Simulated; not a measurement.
# Au on the Si site in SiO₂: how the atoms around it move

Au on the Si site in SiO₂, a crystal with space group P3₁21: charge state −1, in a supercell of 72 atoms. The atoms were relaxed with r²SCAN.

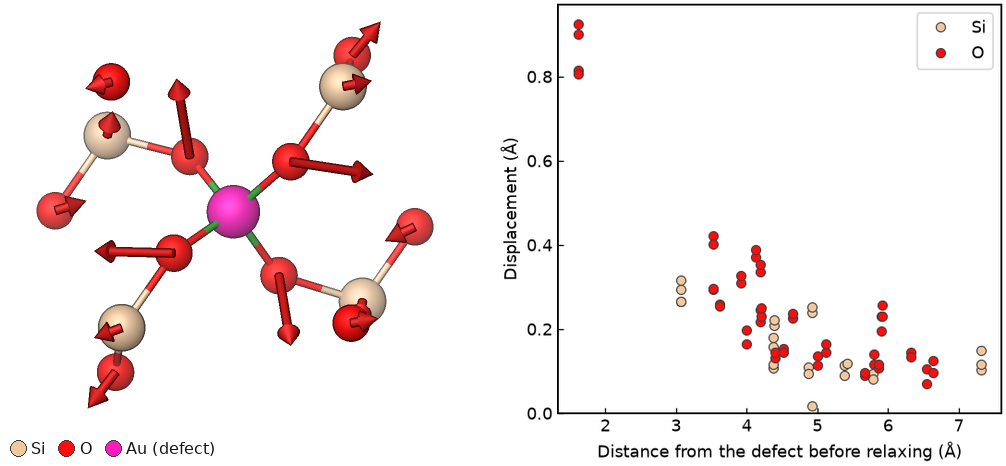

Left: the surroundings of the defect before relaxing, with arrows 2 times as long as the displacements. Right: how far each other atom moves.

The nearest neighbours of the Au atom are four O. Their distance from it grows from 1.61 to 1.97 Å on average. Most of their motion is sideways. Au itself leaves the site's centre by 0.12 Å. The largest displacement of another atom is 0.93 Å; beyond 4.9 Å, half the shortest distance between a defect and its periodic image, no atom moves by more than 0.26 Å.

Run time: 4.4 min on 4 threads of Arm Neoverse V1, shared host (relaxation of atoms, r2SCAN, Si23AuO48, 72 atoms, charge -1, k-mesh 1×1×1, cutoff 500 eV).
